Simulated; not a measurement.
**TiH (quartet): wB97M-V, B2PLYP over a scan of the distance Ti1–H2, def2-TZVPP**

How well do these functionals follow the top wave-function level for TiH (quartet) over a scan of the distance Ti1–H2?

Program: an electronic-structure code, Gaussian basis. Level of theory: def2-TZVPP, all electrons in the functionals, frozen cores in the correlation of double hybrids and RPA. These are calculated values, not measurements.

The runs, in order: wB97M-V, B2PLYP, at 1.428 Å; 1.571 Å; 1.754 Å; 1.935 Å; 2.141 Å; 2.398 Å; 2.854 Å; 3.245 Å; 3.912 Å; 4.635 Å; 5.850 Å.

22 further runs of the same task are left out: 16 for a known fault of the program, 6 that didn't finish.

**1. What is computed**

The geometry derives from a PBE0/def2-TZVP stationary point (not a proven minimum). One bond is set to the value named and the two fragments are kept rigid.

2 atoms, charge 0, spin multiplicity 4.

Atoms are counted from 1 here; the program's logs count them from 0.

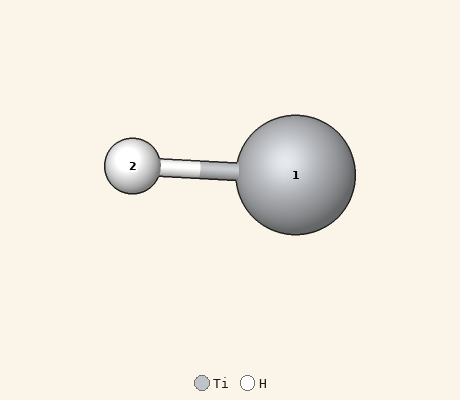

The geometry (titanium light grey, hydrogen white); atoms are numbered from 1 in the order of the file.

No dispersion term is added; wB97M-V holds VV10 nonlocal correlation.

The geometry shown and the zero of energy belong to the point 1.754 Å. The yardstick, UCCSD(T), and other wave-function levels (R restricted, U unrestricted, valence and pair active spaces) come from earlier runs.

**2. wB97M-V, 1.428 Å**

File in.yaml:

```yaml
crystal:
  periodic: [false, false, false]
  atoms:
    - {symbol: Ti, position_ang: [0.000000, 0.000000, 0.000000]}
    - {symbol: H, position_ang: [0.000000, 0.000000, 1.428000]}
basis:
  gaussian: {orbitals: def2-TZVPP}
magnetization: {spin_polarized: true, initial_magnetization: 3}
hamiltonian: {xc: {name: wB97M-V}}
output: {orbitals: {seedname: orbitals}}
```

Started as:

```console
> dft run in.yaml --threads 1 --pin off --events-out ev --progress --plain --max-ram 4096MiB --backend cpu
```

Log, cut to the lines that bear on the results:

```text
Functional definition: wB97M-V
  name "wB97M-V"
  cite "Mardirossian & Head-Gordon, J. Chem. Phys. 144, 214110 (2016) doi:10.1063/1.4952647"
  cite "Becke, J. Chem. Phys. 107, 8554 (1997) doi:10.1063/1.475007"
  cite "Vydrov & Van Voorhis, J. Chem. Phys. 133, 244103 (2010) doi:10.1063/1.3521275"
  # Of w^i u^j: cxij and so on, Table III.
[...]
  gx(w, u) = 1 - cx + cx01*u + cx10*w
  gss(w, u) = css00 + css04*u^4 + css10*w + css20*w^2 + css43*w^4*u^3
  gos(w, u) = cos00 + cos10*w + (cos20 + cos21*u)*w^2 + (cos60 + cos61*u)*w^6
[...]
      + integral(e_c_pw_mod_opposite_spin*gos(b97_w_opposite, b97_u_opposite)) + vv10(b, c)
523 factors; their error is unknown
101 factors; integrals over basis functions are off by at most 1.6e-4 eV
[...]
mean field -23125.68301853 eV, -849.8531757799 hartree, gradient 3.6e-6 eV, S^2 3.758606; 8 other end points of the search recorded, 0 dependent functions left out
reference -23125.68305693 eV, -849.8531771912 hartree; 13, 10 occupied and 65, 68 virtual orbitals, 523 factors
Total energy: -23125.68305693 eV, -849.8531771912 hartree
```

Run time: 30 s. Hardware: 1 thread of AMD EPYC 7R13, shared host; peak memory 0.3 GiB.

From the report: ⟨S²⟩ of the determinant 3.759 (pure quartet: 3.75).

**3. wB97M-V, 1.571 Å**

File in.yaml:

```yaml
crystal:
  periodic: [false, false, false]
  atoms:
    - {symbol: Ti, position_ang: [0.000000, 0.000000, 0.000000]}
    - {symbol: H, position_ang: [0.000000, 0.000000, 1.571000]}
basis:
  gaussian: {orbitals: def2-TZVPP}
magnetization: {spin_polarized: true, initial_magnetization: 3}
hamiltonian: {xc: {name: wB97M-V}}
output: {forces: true, orbitals: {seedname: orbitals}}
```

The command is unchanged.

Log, cut to the lines that bear on the results:

```text
Functional definition: wB97M-V
  name "wB97M-V"
  cite "Mardirossian & Head-Gordon, J. Chem. Phys. 144, 214110 (2016) doi:10.1063/1.4952647"
  cite "Becke, J. Chem. Phys. 107, 8554 (1997) doi:10.1063/1.475007"
  cite "Vydrov & Van Voorhis, J. Chem. Phys. 133, 244103 (2010) doi:10.1063/1.3521275"
  # Of w^i u^j: cxij and so on, Table III.
[...]
  gx(w, u) = 1 - cx + cx01*u + cx10*w
  gss(w, u) = css00 + css04*u^4 + css10*w + css20*w^2 + css43*w^4*u^3
  gos(w, u) = cos00 + cos10*w + (cos20 + cos21*u)*w^2 + (cos60 + cos61*u)*w^6
[...]
      + integral(e_c_pw_mod_opposite_spin*gos(b97_w_opposite, b97_u_opposite)) + vv10(b, c)
523 factors; their error is unknown
101 factors; integrals over basis functions are off by at most 1.7e-4 eV
[...]
mean field -23126.23956782 eV, -849.8736285891 hartree, gradient 6.6e-6 eV, S^2 3.759196; 8 other end points of the search recorded, 0 dependent functions left out
[...]
reference -23126.23960708 eV, -849.8736300321 hartree; 13, 10 occupied and 65, 68 virtual orbitals, 523 factors
Total energy: -23126.23960708 eV, -849.8736300321 hartree
Atom 0 at     0.000000     0.000000     0.000000 Å, force     0.000000     0.000000    -2.433320 eV/Å
Atom 1 at     0.000000     0.000000     1.571000 Å, force    -0.000000    -0.000000     2.433320 eV/Å
Dipole moment:     0.000000    -0.000000    -0.484623 e Å
```

It took 35 s on 1 thread of AMD EPYC 7R13, shared host; peak memory 0.29 GiB.

From the report: ⟨S²⟩ of the determinant 3.759 (pure quartet: 3.75).

**4. wB97M-V, 1.754 Å**

File in.yaml:

```yaml
crystal:
  periodic: [false, false, false]
  atoms:
    - {symbol: Ti, position_ang: [0.000000, 0.000000, 0.000000]}
    - {symbol: H, position_ang: [0.000000, 0.000000, 1.753968]}
basis:
  gaussian: {orbitals: def2-TZVPP}
magnetization: {spin_polarized: true, initial_magnetization: 3}
hamiltonian: {xc: {name: wB97M-V}}
output: {orbitals: {seedname: orbitals}}
```

Same command.

Log, cut to the lines that bear on the results:

```text
Functional definition: wB97M-V
  name "wB97M-V"
  cite "Mardirossian & Head-Gordon, J. Chem. Phys. 144, 214110 (2016) doi:10.1063/1.4952647"
  cite "Becke, J. Chem. Phys. 107, 8554 (1997) doi:10.1063/1.475007"
  cite "Vydrov & Van Voorhis, J. Chem. Phys. 133, 244103 (2010) doi:10.1063/1.3521275"
  # Of w^i u^j: cxij and so on, Table III.
[...]
  gx(w, u) = 1 - cx + cx01*u + cx10*w
  gss(w, u) = css00 + css04*u^4 + css10*w + css20*w^2 + css43*w^4*u^3
  gos(w, u) = cos00 + cos10*w + (cos20 + cos21*u)*w^2 + (cos60 + cos61*u)*w^6
[...]
      + integral(e_c_pw_mod_opposite_spin*gos(b97_w_opposite, b97_u_opposite)) + vv10(b, c)
523 factors; their error is unknown
101 factors; integrals over basis functions are off by at most 1.7e-4 eV
[...]
mean field -23126.44550878 eV, -849.8811967800 hartree, gradient 8.8e-6 eV, S^2 3.759546; 9 other end points of the search recorded, 0 dependent functions left out
reference -23126.44554853 eV, -849.8811982405 hartree; 13, 10 occupied and 65, 68 virtual orbitals, 523 factors
Total energy: -23126.44554853 eV, -849.8811982405 hartree
```

Run time: 43 s. Hardware: 1 thread of AMD EPYC 7R13, shared host; peak memory 0.3 GiB.

From the report: ⟨S²⟩ of the determinant 3.760 (pure quartet: 3.75).

**5. wB97M-V, 1.935 Å**

Edit in.yaml of step 4 so:

```diff
@@ -4,3 +4,3 @@
     - {symbol: Ti, position_ang: [0.000000, 0.000000, 0.000000]}
-    - {symbol: H, position_ang: [0.000000, 0.000000, 1.753968]}
+    - {symbol: H, position_ang: [0.000000, 0.000000, 1.935000]}
 basis:
```

Same command.

Log, cut to the lines that bear on the results:

```text
Functional definition: wB97M-V
  name "wB97M-V"
  cite "Mardirossian & Head-Gordon, J. Chem. Phys. 144, 214110 (2016) doi:10.1063/1.4952647"
  cite "Becke, J. Chem. Phys. 107, 8554 (1997) doi:10.1063/1.475007"
  cite "Vydrov & Van Voorhis, J. Chem. Phys. 133, 244103 (2010) doi:10.1063/1.3521275"
  # Of w^i u^j: cxij and so on, Table III.
[...]
  gx(w, u) = 1 - cx + cx01*u + cx10*w
  gss(w, u) = css00 + css04*u^4 + css10*w + css20*w^2 + css43*w^4*u^3
  gos(w, u) = cos00 + cos10*w + (cos20 + cos21*u)*w^2 + (cos60 + cos61*u)*w^6
[...]
      + integral(e_c_pw_mod_opposite_spin*gos(b97_w_opposite, b97_u_opposite)) + vv10(b, c)
523 factors; their error is unknown
101 factors; integrals over basis functions are off by at most 1.7e-4 eV
[...]
mean field -23126.33282748 eV, -849.8770558185 hartree, gradient 3.6e-6 eV, S^2 3.759403; 7 other end points of the search recorded, 0 dependent functions left out
reference -23126.33286718 eV, -849.8770572775 hartree; 13, 10 occupied and 65, 68 virtual orbitals, 523 factors
Total energy: -23126.33286718 eV, -849.8770572775 hartree
```

It took 35 s on 1 thread of AMD EPYC 7R13, shared host; peak memory 0.31 GiB.

From the report: ⟨S²⟩ of the determinant 3.759 (pure quartet: 3.75).

From 1.754 Å: +0.113 eV.

**6. wB97M-V, 2.141 Å**

File in.yaml:

```yaml
crystal:
  periodic: [false, false, false]
  atoms:
    - {symbol: Ti, position_ang: [0.000000, 0.000000, 0.000000]}
    - {symbol: H, position_ang: [0.000000, 0.000000, 2.141000]}
basis:
  gaussian: {orbitals: def2-TZVPP}
magnetization: {spin_polarized: true, initial_magnetization: 3}
hamiltonian: {xc: {name: wB97M-V}}
output: {forces: true, orbitals: {seedname: orbitals}}
```

The command is unchanged.

Log, cut to the lines that bear on the results:

```text
Functional definition: wB97M-V
  name "wB97M-V"
  cite "Mardirossian & Head-Gordon, J. Chem. Phys. 144, 214110 (2016) doi:10.1063/1.4952647"
  cite "Becke, J. Chem. Phys. 107, 8554 (1997) doi:10.1063/1.475007"
  cite "Vydrov & Van Voorhis, J. Chem. Phys. 133, 244103 (2010) doi:10.1063/1.3521275"
  # Of w^i u^j: cxij and so on, Table III.
[...]
  gx(w, u) = 1 - cx + cx01*u + cx10*w
  gss(w, u) = css00 + css04*u^4 + css10*w + css20*w^2 + css43*w^4*u^3
  gos(w, u) = cos00 + cos10*w + (cos20 + cos21*u)*w^2 + (cos60 + cos61*u)*w^6
[...]
      + integral(e_c_pw_mod_opposite_spin*gos(b97_w_opposite, b97_u_opposite)) + vv10(b, c)
523 factors; their error is unknown
101 factors; integrals over basis functions are off by at most 1.7e-4 eV
[...]
mean field -23126.01426996 eV, -849.8653490456 hartree, gradient 6.7e-6 eV, S^2 3.758219; 9 other end points of the search recorded, 0 dependent functions left out
[...]
reference -23126.01430948 eV, -849.8653504980 hartree; 13, 10 occupied and 65, 68 virtual orbitals, 523 factors
Total energy: -23126.01430948 eV, -849.8653504980 hartree
Atom 0 at     0.000000     0.000000     0.000000 Å, force    -0.000000    -0.000000     1.824391 eV/Å
Atom 1 at     0.000000     0.000000     2.141000 Å, force     0.000000     0.000000    -1.824391 eV/Å
Dipole moment:    -0.000001    -0.000001    -0.857996 e Å
```

It took 36 s on 1 thread of AMD EPYC 7R13, shared host; peak memory 0.31 GiB.

From the report: ⟨S²⟩ of the determinant 3.758 (pure quartet: 3.75).

From 1.754 Å: +0.431 eV.

**7. wB97M-V, 2.398 Å**

File in.yaml:

```yaml
crystal:
  periodic: [false, false, false]
  atoms:
    - {symbol: Ti, position_ang: [0.000000, 0.000000, 0.000000]}
    - {symbol: H, position_ang: [0.000000, 0.000000, 2.398000]}
basis:
  gaussian: {orbitals: def2-TZVPP}
magnetization: {spin_polarized: true, initial_magnetization: 3}
hamiltonian: {xc: {name: wB97M-V}}
output: {orbitals: {seedname: orbitals}}
```

Launched as before.

Log, cut to the lines that bear on the results:

```text
Functional definition: wB97M-V
  name "wB97M-V"
  cite "Mardirossian & Head-Gordon, J. Chem. Phys. 144, 214110 (2016) doi:10.1063/1.4952647"
  cite "Becke, J. Chem. Phys. 107, 8554 (1997) doi:10.1063/1.475007"
  cite "Vydrov & Van Voorhis, J. Chem. Phys. 133, 244103 (2010) doi:10.1063/1.3521275"
  # Of w^i u^j: cxij and so on, Table III.
[...]
  gx(w, u) = 1 - cx + cx01*u + cx10*w
  gss(w, u) = css00 + css04*u^4 + css10*w + css20*w^2 + css43*w^4*u^3
  gos(w, u) = cos00 + cos10*w + (cos20 + cos21*u)*w^2 + (cos60 + cos61*u)*w^6
[...]
      + integral(e_c_pw_mod_opposite_spin*gos(b97_w_opposite, b97_u_opposite)) + vv10(b, c)
523 factors; their error is unknown
100 factors; integrals over basis functions are off by at most 1.7e-4 eV
[...]
mean field -23125.50618502 eV, -849.8466772683 hartree, gradient 9.0e-6 eV, S^2 3.754420; 9 other end points of the search recorded, 0 dependent functions left out
reference -23125.50622468 eV, -849.8466787260 hartree; 13, 10 occupied and 65, 68 virtual orbitals, 523 factors
Total energy: -23125.50622468 eV, -849.8466787260 hartree
```

Run time: 54 s. Hardware: 1 thread of AMD EPYC 7R13, shared host; peak memory 0.31 GiB.

From the report: ⟨S²⟩ of the determinant 3.754 (pure quartet: 3.75).

From 1.754 Å: +0.939 eV.

**8. wB97M-V, 2.854 Å**

Edit in.yaml of step 7 so:

```diff
@@ -4,3 +4,3 @@
     - {symbol: Ti, position_ang: [0.000000, 0.000000, 0.000000]}
-    - {symbol: H, position_ang: [0.000000, 0.000000, 2.398000]}
+    - {symbol: H, position_ang: [0.000000, 0.000000, 2.854000]}
 basis:
```

Launched as before.

Log, cut to the lines that bear on the results:

```text
Functional definition: wB97M-V
  name "wB97M-V"
  cite "Mardirossian & Head-Gordon, J. Chem. Phys. 144, 214110 (2016) doi:10.1063/1.4952647"
  cite "Becke, J. Chem. Phys. 107, 8554 (1997) doi:10.1063/1.475007"
  cite "Vydrov & Van Voorhis, J. Chem. Phys. 133, 244103 (2010) doi:10.1063/1.3521275"
  # Of w^i u^j: cxij and so on, Table III.
[...]
  gx(w, u) = 1 - cx + cx01*u + cx10*w
  gss(w, u) = css00 + css04*u^4 + css10*w + css20*w^2 + css43*w^4*u^3
  gos(w, u) = cos00 + cos10*w + (cos20 + cos21*u)*w^2 + (cos60 + cos61*u)*w^6
[...]
      + integral(e_c_pw_mod_opposite_spin*gos(b97_w_opposite, b97_u_opposite)) + vv10(b, c)
523 factors; their error is unknown
100 factors; integrals over basis functions are off by at most 1.7e-4 eV
[...]
mean field -23124.61774893 eV, -849.8140278443 hartree, gradient 5.2e-6 eV, S^2 3.785463; 7 other end points of the search recorded, 0 dependent functions left out
reference -23124.61778979 eV, -849.8140293457 hartree; 13, 10 occupied and 65, 68 virtual orbitals, 523 factors
Total energy: -23124.61778979 eV, -849.8140293457 hartree
```

Wall time 53 s (1 thread of AMD EPYC 7R13, shared host); peak memory 0.3 GiB.

From the report: ⟨S²⟩ of the determinant 3.785 (pure quartet: 3.75).

From 1.754 Å: +1.828 eV.

**9. wB97M-V, 3.245 Å**

File in.yaml:

```yaml
crystal:
  periodic: [false, false, false]
  atoms:
    - {symbol: Ti, position_ang: [0.000000, 0.000000, 0.000000]}
    - {symbol: H, position_ang: [0.000000, 0.000000, 3.245000]}
basis:
  gaussian: {orbitals: def2-TZVPP}
magnetization: {spin_polarized: true, initial_magnetization: 3}
hamiltonian: {xc: {name: wB97M-V}}
output: {forces: true, orbitals: {seedname: orbitals}}
```

Launched as before.

Log, cut to the lines that bear on the results:

```text
Functional definition: wB97M-V
  name "wB97M-V"
  cite "Mardirossian & Head-Gordon, J. Chem. Phys. 144, 214110 (2016) doi:10.1063/1.4952647"
  cite "Becke, J. Chem. Phys. 107, 8554 (1997) doi:10.1063/1.475007"
  cite "Vydrov & Van Voorhis, J. Chem. Phys. 133, 244103 (2010) doi:10.1063/1.3521275"
  # Of w^i u^j: cxij and so on, Table III.
[...]
  gx(w, u) = 1 - cx + cx01*u + cx10*w
  gss(w, u) = css00 + css04*u^4 + css10*w + css20*w^2 + css43*w^4*u^3
  gos(w, u) = cos00 + cos10*w + (cos20 + cos21*u)*w^2 + (cos60 + cos61*u)*w^6
[...]
      + integral(e_c_pw_mod_opposite_spin*gos(b97_w_opposite, b97_u_opposite)) + vv10(b, c)
523 factors; their error is unknown
100 factors; integrals over basis functions are off by at most 1.8e-4 eV
[...]
mean field -23124.16614050 eV, -849.7974315405 hartree, gradient 1.3e-8 eV, S^2 3.828922; 9 other end points of the search recorded, 0 dependent functions left out
[...]
reference -23124.16618143 eV, -849.7974330447 hartree; 13, 10 occupied and 65, 68 virtual orbitals, 523 factors
Total energy: -23124.16618143 eV, -849.7974330447 hartree
Atom 0 at     0.000000     0.000000     0.000000 Å, force    -0.000000    -0.000000     0.633848 eV/Å
Atom 1 at     0.000000     0.000000     3.245000 Å, force     0.000000     0.000000    -0.633848 eV/Å
Dipole moment:    -0.000000     0.000000    -0.448333 e Å
```

Wall time 78 s (1 thread of AMD EPYC 7R13, shared host); peak memory 0.31 GiB.

From the report: ⟨S²⟩ of the determinant 3.829 (pure quartet: 3.75).

From 1.754 Å: +2.279 eV.

**10. wB97M-V, 3.912 Å**

File in.yaml:

```yaml
crystal:
  periodic: [false, false, false]
  atoms:
    - {symbol: Ti, position_ang: [0.000000, 0.000000, 0.000000]}
    - {symbol: H, position_ang: [0.000000, 0.000000, 3.912000]}
basis:
  gaussian: {orbitals: def2-TZVPP}
magnetization: {spin_polarized: true, initial_magnetization: 3}
hamiltonian: {xc: {name: wB97M-V}}
output: {orbitals: {seedname: orbitals}}
```

Launched as before.

Log, cut to the lines that bear on the results:

```text
Functional definition: wB97M-V
  name "wB97M-V"
  cite "Mardirossian & Head-Gordon, J. Chem. Phys. 144, 214110 (2016) doi:10.1063/1.4952647"
  cite "Becke, J. Chem. Phys. 107, 8554 (1997) doi:10.1063/1.475007"
  cite "Vydrov & Van Voorhis, J. Chem. Phys. 133, 244103 (2010) doi:10.1063/1.3521275"
  # Of w^i u^j: cxij and so on, Table III.
[...]
  gx(w, u) = 1 - cx + cx01*u + cx10*w
  gss(w, u) = css00 + css04*u^4 + css10*w + css20*w^2 + css43*w^4*u^3
  gos(w, u) = cos00 + cos10*w + (cos20 + cos21*u)*w^2 + (cos60 + cos61*u)*w^6
[...]
      + integral(e_c_pw_mod_opposite_spin*gos(b97_w_opposite, b97_u_opposite)) + vv10(b, c)
523 factors; their error is unknown
101 factors; integrals over basis functions are off by at most 1.8e-4 eV
[...]
mean field -23124.01154573 eV, -849.7917502876 hartree, gradient 2.5e-6 eV, S^2 3.757391; 8 other end points of the search recorded, 0 dependent functions left out
reference -23124.01158628 eV, -849.7917517776 hartree; 13, 10 occupied and 65, 68 virtual orbitals, 523 factors
Total energy: -23124.01158628 eV, -849.7917517776 hartree
```

Wall time 1.8 min (1 thread of AMD EPYC 7R13, shared host); peak memory 0.3 GiB.

From the report: ⟨S²⟩ of the determinant 3.757 (pure quartet: 3.75).

From 1.754 Å: +2.434 eV.

**11. wB97M-V, 4.635 Å**

File in.yaml:

```yaml
crystal:
  periodic: [false, false, false]
  atoms:
    - {symbol: Ti, position_ang: [0.000000, 0.000000, 0.000000]}
    - {symbol: H, position_ang: [0.000000, 0.000000, 4.635000]}
basis:
  gaussian: {orbitals: def2-TZVPP}
magnetization: {spin_polarized: true, initial_magnetization: 3}
hamiltonian: {xc: {name: wB97M-V}}
output: {forces: true, orbitals: {seedname: orbitals}}
```

Launched as before.

Log, cut to the lines that bear on the results:

```text
Functional definition: wB97M-V
  name "wB97M-V"
  cite "Mardirossian & Head-Gordon, J. Chem. Phys. 144, 214110 (2016) doi:10.1063/1.4952647"
  cite "Becke, J. Chem. Phys. 107, 8554 (1997) doi:10.1063/1.475007"
  cite "Vydrov & Van Voorhis, J. Chem. Phys. 133, 244103 (2010) doi:10.1063/1.3521275"
  # Of w^i u^j: cxij and so on, Table III.
[...]
  gx(w, u) = 1 - cx + cx01*u + cx10*w
  gss(w, u) = css00 + css04*u^4 + css10*w + css20*w^2 + css43*w^4*u^3
  gos(w, u) = cos00 + cos10*w + (cos20 + cos21*u)*w^2 + (cos60 + cos61*u)*w^6
[...]
      + integral(e_c_pw_mod_opposite_spin*gos(b97_w_opposite, b97_u_opposite)) + vv10(b, c)
523 factors; their error is unknown
101 factors; integrals over basis functions are off by at most 4.2e-4 eV
[...]
mean field -23124.00196043 eV, -849.7913980342 hartree, gradient 1.2e-7 eV, S^2 3.751599; 7 other end points of the search recorded, 0 dependent functions left out
[...]
reference -23124.00200327 eV, -849.7913996088 hartree; 13, 10 occupied and 65, 68 virtual orbitals, 523 factors
Total energy: -23124.00200327 eV, -849.7913996088 hartree
Atom 0 at     0.000000     0.000000     0.000000 Å, force    -0.000000     0.000000    -0.001968 eV/Å
Atom 1 at     0.000000     0.000000     4.635000 Å, force    -0.000000    -0.000000     0.001968 eV/Å
Dipole moment:     0.000000    -0.000000     0.007146 e Å
```

Run time: 4.4 min. Hardware: 1 thread of AMD EPYC 7R13, shared host; peak memory 0.28 GiB.

From the report: ⟨S²⟩ of the determinant 3.752 (pure quartet: 3.75).

From 1.754 Å: +2.444 eV.

**12. wB97M-V, 5.850 Å**

File in.yaml:

```yaml
crystal:
  periodic: [false, false, false]
  atoms:
    - {symbol: Ti, position_ang: [0.000000, 0.000000, 0.000000]}
    - {symbol: H, position_ang: [0.000000, 0.000000, 5.850000]}
basis:
  gaussian: {orbitals: def2-TZVPP}
magnetization: {spin_polarized: true, initial_magnetization: 3}
hamiltonian: {xc: {name: wB97M-V}}
output: {orbitals: {seedname: orbitals}}
```

Same command.

Log, cut to the lines that bear on the results:

```text
Functional definition: wB97M-V
  name "wB97M-V"
  cite "Mardirossian & Head-Gordon, J. Chem. Phys. 144, 214110 (2016) doi:10.1063/1.4952647"
  cite "Becke, J. Chem. Phys. 107, 8554 (1997) doi:10.1063/1.475007"
  cite "Vydrov & Van Voorhis, J. Chem. Phys. 133, 244103 (2010) doi:10.1063/1.3521275"
  # Of w^i u^j: cxij and so on, Table III.
[...]
  gx(w, u) = 1 - cx + cx01*u + cx10*w
  gss(w, u) = css00 + css04*u^4 + css10*w + css20*w^2 + css43*w^4*u^3
  gos(w, u) = cos00 + cos10*w + (cos20 + cos21*u)*w^2 + (cos60 + cos61*u)*w^6
[...]
      + integral(e_c_pw_mod_opposite_spin*gos(b97_w_opposite, b97_u_opposite)) + vv10(b, c)
523 factors; their error is unknown
102 factors; integrals over basis functions are off by at most 7.3e-4 eV
[...]
mean field -23124.00265260 eV, -849.7914234712 hartree, gradient 6.0e-6 eV, S^2 3.751369; 9 other end points of the search recorded, 0 dependent functions left out
reference -23124.00269763 eV, -849.7914251260 hartree; 13, 10 occupied and 65, 68 virtual orbitals, 523 factors
Total energy: -23124.00269763 eV, -849.7914251260 hartree
```

Run time: 2.6 min. Hardware: 1 thread of AMD EPYC 7R13, shared host; peak memory 0.3 GiB.

From the report: ⟨S²⟩ of the determinant 3.751 (pure quartet: 3.75).

From 1.754 Å: +2.443 eV.

**13. B2PLYP, 1.428 Å**

File in.yaml:

```yaml
crystal:
  periodic: [false, false, false]
  atoms:
    - {symbol: Ti, position_ang: [0.000000, 0.000000, 0.000000]}
    - {symbol: H, position_ang: [0.000000, 0.000000, 1.428000]}
basis:
  gaussian: {orbitals: def2-TZVPP}
magnetization: {spin_polarized: true, initial_magnetization: 3}
hamiltonian: {xc: {name: B2PLYP}}
correlation: {electrons: outside_noble_gas}
```

Launched as before.

Log, cut to the lines that bear on the results:

```text
Functional definition: B2PLYP
  name "B2PLYP"
  cite "Grimme, J. Chem. Phys. 124, 034108 (2006) doi:10.1063/1.2148954"
  cite "Becke, Phys. Rev. A 38, 3098 (1988) doi:10.1103/PhysRevA.38.3098"
  cite "Lee, Yang & Parr, Phys. Rev. B 37, 785 (1988) doi:10.1103/PhysRevB.37.785"
[...]
512 factors; integrals over basis functions are off by at most 1.3e-3 eV
[...]
mean field -23119.87600712 eV, -849.6397720467 hartree, gradient 3.1e-6 eV, S^2 3.760703; 8 other end points of the search recorded, 0 dependent functions left out
9 core orbitals not correlated: weight in the atoms' cores, before any rotation towards them, 0.998 or more for the frozen orbitals, at most 0.001 for the correlated occupied ones
reference -23119.87611662 eV, -849.6397760710 hartree; 4, 1 occupied and 65, 68 virtual orbitals, 512 factors
second order -2.23396591 eV of doubles, -0.00000000 eV of singles
Total energy: -23120.47928742 eV, -849.6619421889 hartree
```

Run time: 11 s. Hardware: 1 thread of AMD EPYC 7R13, shared host.

From the report: ⟨S²⟩ of the determinant 3.761 (pure quartet: 3.75).

(Continued in part 2 of 2.)
